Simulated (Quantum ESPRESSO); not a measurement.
## Magnetic state of BaFeO3 from several starts

Aim: find out which collinear order of BaFeO3 costs least.

Method: PBEsol; plane waves with GBRV 1.5 PBEsol potentials, no spin-orbit coupling, in Quantum ESPRESSO 7.5.

### Step 1. The starting structure

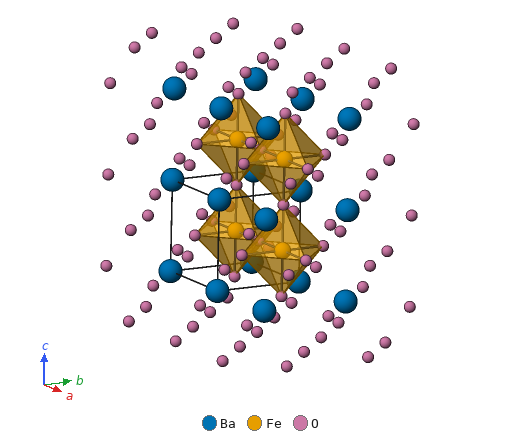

The starting structure, seen slightly off an axis (barium blue, iron orange, oxygen pink). 2×1×2 cells are drawn. Some periodic images of atoms are drawn too.

The cell comes from Materials Project 2023-11-01, a database of computed structures, and need not be the stable phase.

### Step 2. Run 1, typed as ferro +

The signs are those of the starting moments on the seeded atoms, the atoms that are given a moment.

Contents of pw.in:

```
&CONTROL
  calculation = 'scf'
  prefix = 'pwscf'
  outdir = './tmp'
  pseudo_dir = './pseudo'
  disk_io = 'nowf'
/
&SYSTEM
  ibrav = 0
  celldm(1) = 8
  nat = 5
  ntyp = 3
  ecutwfc = 40
  ecutrho = 280
  nbnd = 33
  occupations = 'smearing'
  smearing = 'fd'
  degauss = 0.00367493
  nspin = 2
  starting_magnetization(1) = 0
  starting_magnetization(2) = 0.25
  starting_magnetization(3) = 0
/
&ELECTRONS
  conv_thr = 1d-08
  electron_maxstep = 150
  mixing_beta = 0.3
/
ATOMIC_SPECIES
Ba    137.3270 ba_pbesol_v1.uspp.F.UPF
Fe     55.8450 fe_pbesol_v1.5.uspp.F.UPF
O      15.9990 o_pbesol_v1.2.uspp.F.UPF
CELL_PARAMETERS alat
   0.9334223469669    0.0000000000000    0.0000000000000
   0.0000000000000    0.9334223469669    0.0000000000000
   0.0000000000000    0.0000000000000    0.9334223469669
ATOMIC_POSITIONS crystal
Ba      0.0000000000    0.0000000000    0.0000000000
Fe      0.5000000000    0.5000000000    0.5000000000
O       0.0000000000    0.5000000000    0.5000000000
O       0.5000000000    0.0000000000    0.5000000000
O       0.5000000000    0.5000000000    0.0000000000
K_POINTS automatic
6 6 6 0 0 0
```

Command:

```sh
$ OMP_NUM_THREADS=1 mpirun -n 4 pw.x -nk 4 -in pw.in > pw.out
```

What it wrote:

```text
Program PWSCF v.7.5 starts

     Message from routine setup:
     using ibrav=0 with symmetry is DISCOURAGED, use correct ibrav instead

     K-points division:     npool     =       4
     Subspace diagonalization in iterative solution of the eigenvalue problem:

     G-vector sticks info
     --------------------
     sticks:   dense  smooth     PW     G-vecs:    dense   smooth      PW
     Sum        1237     709    221                32987    14147    2517

     Using Slab Decomposition

     bravais-lattice index     =            0
     lattice parameter (alat)  =       8.0000  a.u.
     unit-cell volume          =     416.3941 (a.u.)^3
     number of atoms/cell      =            5
     number of atomic types    =            3
     number of electrons       =        44.00
     number of Kohn-Sham states=           33
     kinetic-energy cutoff     =      40.0000  Ry
     charge density cutoff     =     280.0000  Ry
     scf convergence threshold =      1.0E-08
     mixing beta               =       0.3000
     number of iterations used =            8  plain     mixing
     Exchange-correlation= SLA  PW   PSX  PSC
                           (   1   4  10   8   0   0   0)

     celldm(1)=   8.000000  celldm(2)=   0.000000  celldm(3)=   0.000000
     celldm(4)=   0.000000  celldm(5)=   0.000000  celldm(6)=   0.000000

     crystal axes: (cart. coord. in units of alat)
               a(1) = (   0.933422   0.000000   0.000000 )
               a(2) = (   0.000000   0.933422   0.000000 )
               a(3) = (   0.000000   0.000000   0.933422 )

     reciprocal axes: (cart. coord. in units 2 pi/alat)
               b(1) = (  1.071326  0.000000  0.000000 )
               b(2) = (  0.000000  1.071326  0.000000 )
               b(3) = (  0.000000  0.000000  1.071326 )

     PseudoPot. # 1 for Ba read from file:
     ba_pbesol_v1.uspp.F.UPF
     Pseudo is Ultrasoft + core correction, Zval = 10.0
     Generated by new atomic code, or converted to UPF format
     Using radial grid of  907 points,  7 beta functions with:
                l(1) =   0
                l(2) =   0
                l(3) =   1
                l(4) =   1
                l(5) =   2
                l(6) =   2
                l(7) =   3
     Q(r) pseudized with  6 coefficients,  rinner =    1.700   1.700   1.700
                                                       1.700   1.700   1.700
                                                       1.700

     PseudoPot. # 2 for Fe read from file:
     fe_pbesol_v1.5.uspp.F.UPF
     Pseudo is Ultrasoft + core correction, Zval = 16.0
     Generated by new atomic code, or converted to UPF format
     Using radial grid of  861 points,  6 beta functions with:
                l(1) =   0
                l(2) =   0
                l(3) =   1
                l(4) =   1
                l(5) =   2
                l(6) =   2
     Q(r) pseudized with  8 coefficients,  rinner =    1.000   1.000   1.000
                                                       1.000   1.000

     PseudoPot. # 3 for O  read from file:
     o_pbesol_v1.2.uspp.F.UPF
     Pseudo is Ultrasoft + core correction, Zval =  6.0
     Generated by new atomic code, or converted to UPF format
     Using radial grid of  737 points,  5 beta functions with:
                l(1) =   0
                l(2) =   0
                l(3) =   1
                l(4) =   1
                l(5) =   2
     Q(r) pseudized with  8 coefficients,  rinner =    0.900   0.900   0.900
                                                       0.900   0.900

     atomic species   valence    mass     pseudopotential
     Ba               10.00   137.32700     Ba( 1.00)
     Fe               16.00    55.84500     Fe( 1.00)
     O                 6.00    15.99900     O ( 1.00)

     Starting magnetic structure
     atomic species   magnetization
     Ba              0.000
     Fe              0.250
     O               0.000

     48 Sym. Ops., with inversion, found

   Cartesian axes

     site n.     atom                  positions (alat units)
         1        Ba     tau(   1) = (   0.0000000   0.0000000   0.0000000  )
         2        Fe     tau(   2) = (   0.4667112   0.4667112   0.4667112  )
         3        O      tau(   3) = (   0.0000000   0.4667112   0.4667112  )
         4        O      tau(   4) = (   0.4667112   0.0000000   0.4667112  )
         5        O      tau(   5) = (   0.4667112   0.4667112   0.0000000  )

     number of k points=    20  Fermi-Dirac smearing, width (Ry)=  0.0037
                       cart. coord. in units 2pi/alat
        k(    1) = (   0.0000000   0.0000000   0.0000000), wk =   0.0046296
        k(    2) = (   0.0000000   0.0000000   0.1785544), wk =   0.0277778
        k(    3) = (   0.0000000   0.0000000   0.3571088), wk =   0.0277778
        k(    4) = (   0.0000000   0.0000000  -0.5356632), wk =   0.0138889
        k(    5) = (   0.0000000   0.1785544   0.1785544), wk =   0.0555556
        [... 15 further k-points ...]

     Dense  grid:    32987 G-vectors     FFT dimensions: (  40,  40,  40)

     Smooth grid:    14147 G-vectors     FFT dimensions: (  32,  32,  32)

     Check: negative core charge=   -0.000020
     Generating pointlists ...
     new r_m :   0.2723 (alat units)  2.1781 (a.u.) for type    1
     new r_m :   0.1925 (alat units)  1.5401 (a.u.) for type    2
     new r_m :   0.1925 (alat units)  1.5401 (a.u.) for type    3

     Initial potential from superposition of free atoms

     starting charge      42.9862, renormalised to      44.0000

     negative rho (up, down):  4.902E-02 4.905E-02
     Starting wfcs are   38 randomized atomic wfcs

     Self-consistent Calculation

     iteration #  1     ecut=    40.00 Ry     beta= 0.30
     Davidson diagonalization with overlap
     ethr =  1.00E-02,  avg # of iterations =  5.5

     negative rho (up, down):  4.728E-02 4.732E-02

     total energy              =    -416.98850386 Ry
     estimated scf accuracy    <       1.15749434 Ry

     total magnetization       =     4.00 Bohr mag/cell
     absolute magnetization    =     4.08 Bohr mag/cell

     iteration #  2     ecut=    40.00 Ry     beta= 0.30
     Davidson diagonalization with overlap
     ethr =  2.63E-03,  avg # of iterations =  2.1

     negative rho (up, down):  4.690E-02 4.690E-02

     total energy              =    -416.72289603 Ry
     estimated scf accuracy    <       6.30189095 Ry

     total magnetization       =     1.96 Bohr mag/cell
     absolute magnetization    =     1.97 Bohr mag/cell

     iteration #  3     ecut=    40.00 Ry     beta= 0.30
     Davidson diagonalization with overlap
     ethr =  2.63E-03,  avg # of iterations =  1.9

     negative rho (up, down):  4.553E-02 4.555E-02

     total energy              =    -417.33157139 Ry
     estimated scf accuracy    <       0.24680695 Ry

     total magnetization       =     3.94 Bohr mag/cell
     absolute magnetization    =     4.01 Bohr mag/cell

     [... further iterations left out ...]

     iteration #  9     ecut=    40.00 Ry     beta= 0.30
     Davidson diagonalization with overlap
     ethr =  1.44E-07,  avg # of iterations =  1.2

     negative rho (up, down):  4.358E-02 4.344E-02

     total energy              =    -417.34605803 Ry
     estimated scf accuracy    <       0.00004917 Ry

     total magnetization       =     3.83 Bohr mag/cell
     absolute magnetization    =     3.89 Bohr mag/cell

     iteration # 10     ecut=    40.00 Ry     beta= 0.30
     Davidson diagonalization with overlap
     ethr =  1.12E-07,  avg # of iterations =  1.8

     negative rho (up, down):  4.358E-02 4.344E-02

     total energy              =    -417.34606465 Ry
     estimated scf accuracy    <       0.00000049 Ry

     total magnetization       =     3.83 Bohr mag/cell
     absolute magnetization    =     3.89 Bohr mag/cell

     iteration # 11     ecut=    40.00 Ry     beta= 0.30
     Davidson diagonalization with overlap
     ethr =  1.12E-09,  avg # of iterations =  2.3

     negative rho (up, down):  4.359E-02 4.345E-02

     total energy              =    -417.34606462 Ry
     estimated scf accuracy    <       0.00000166 Ry

     total magnetization       =     3.83 Bohr mag/cell
     absolute magnetization    =     3.89 Bohr mag/cell

     iteration # 12     ecut=    40.00 Ry     beta= 0.30
     Davidson diagonalization with overlap
     ethr =  1.12E-09,  avg # of iterations =  1.6

     negative rho (up, down):  4.359E-02 4.345E-02

     Magnetic moment per site  (integrated on atomic sphere of radius R)
     atom   1 (R=0.272)  charge=  6.7830  magn=  0.0154
     atom   2 (R=0.193)  charge= 12.9878  magn=  2.9452
     atom   3 (R=0.193)  charge=  5.3512  magn=  0.1849
     atom   4 (R=0.193)  charge=  5.3512  magn=  0.1849
     atom   5 (R=0.193)  charge=  5.3512  magn=  0.1849

     End of self-consistent calculation

     [... lines left out ...]
     the Fermi energy is    10.8097 ev

!    total energy              =    -417.34606486 Ry
     estimated scf accuracy    <          9.6E-09 Ry
     smearing contrib. (-TS)   =      -0.00083726 Ry
     internal energy E=F+TS    =    -417.34522760 Ry

     The total energy is F=E-TS. E is the sum of the following terms:
     one-electron contribution =    -203.48158653 Ry
     hartree contribution      =     127.25887212 Ry
     xc contribution           =     -78.12327213 Ry
     ewald contribution        =    -262.99924106 Ry

     total magnetization       =     3.83 Bohr mag/cell
     absolute magnetization    =     3.89 Bohr mag/cell

     convergence has been achieved in  12 iterations

=------------------------------------------------------------------------------=
   JOB DONE.
=------------------------------------------------------------------------------=
```

The job ended after 14 s (4 MPI ranks of Arm Neoverse V1, shared host; peak memory 0.46 GiB; 54 s of CPU time).

Spin moment in the atom's sphere by atom:

| atom | spin moment in the atom's sphere (μB) |
| --- | --- |
| Ba1 | 0.02 |
| Fe2 | 2.95 |
| O3 | 0.18 |
| O4 | 0.18 |
| O5 | 0.18 |

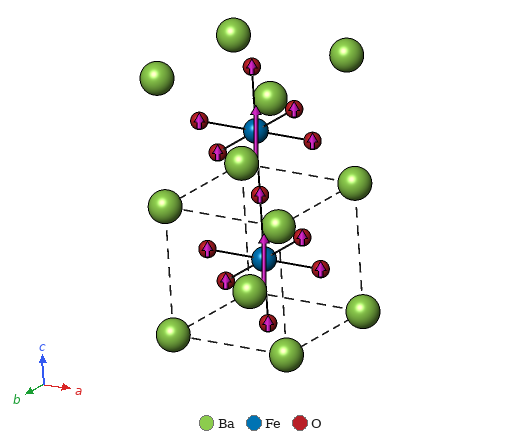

Spin moment in the atom's sphere as arrows, the longest 2.95 μB. Up and down stand for the sign. Arrows give size and sign along the axis of quantisation, drawn up and down the page. Each arrow also spans its atom, so small moments look longer than they are. 1×1×2 cells are drawn. Some periodic images of atoms are drawn too.

Read from the output:

```yaml
smearing_term_ts: 0.01139 eV
magnetization: 3.831 μB
absolute_magnetization: 3.885 μB
final_state: ferromagnetic
```

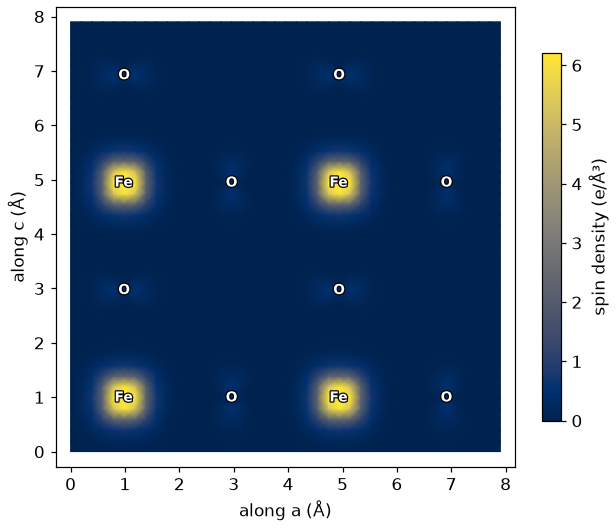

Spin density in the ac plane at fractional y = 0.500, with atoms of Fe and O within 0.2 Å of it. The map starts off the cell's origin, so that atoms lie inside it.

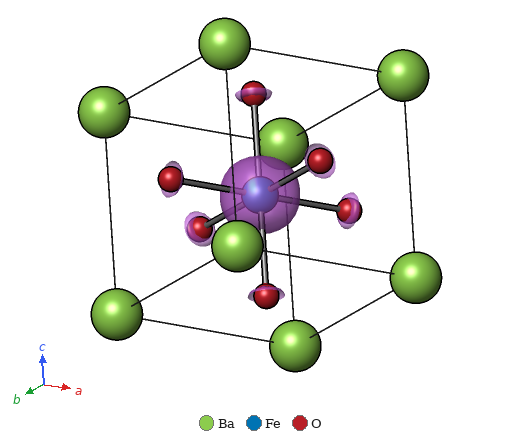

Surface of spin density = 0.37 e/Å³, which holds about 70 % of the integral of its size.

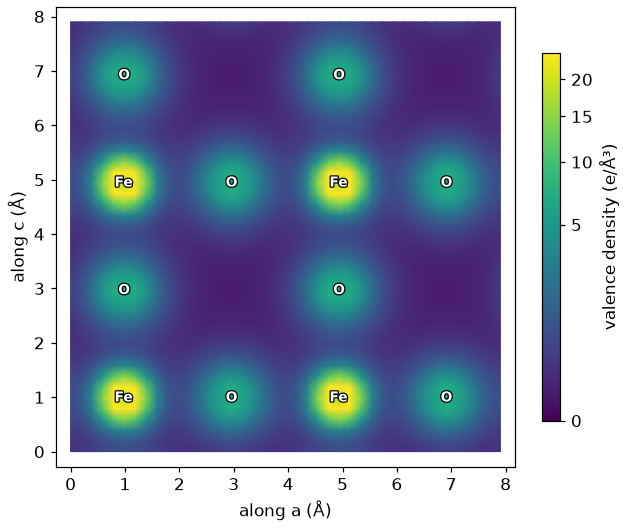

Valence density in the ac plane at fractional y = 0.500, with atoms of Fe and O within 0.2 Å of it. It is the smooth field of the valence electrons, not physical close to the nuclei. The map starts off the cell's origin, so that atoms lie inside it. The colour scale is stretched toward low values.

(Continued in part 2 of 2.)

[Logs and program files are shortened in this print: banners, set-up blocks, solver, clock and traceback lines can be left out without a mark of their own.]

[Logs are printed without paths, hosts, clocks, repeated set-up lines and the standing remarks that a program may print on its own settings, such as how far it seeks lower states.]

[Hosts, paths, dates, database ids (printed as entryN), source tags and the programs' standing remarks are cut or masked in the printed files.]

[Where a cell is said to come from a database of computed structures, the database is the Materials Project.]
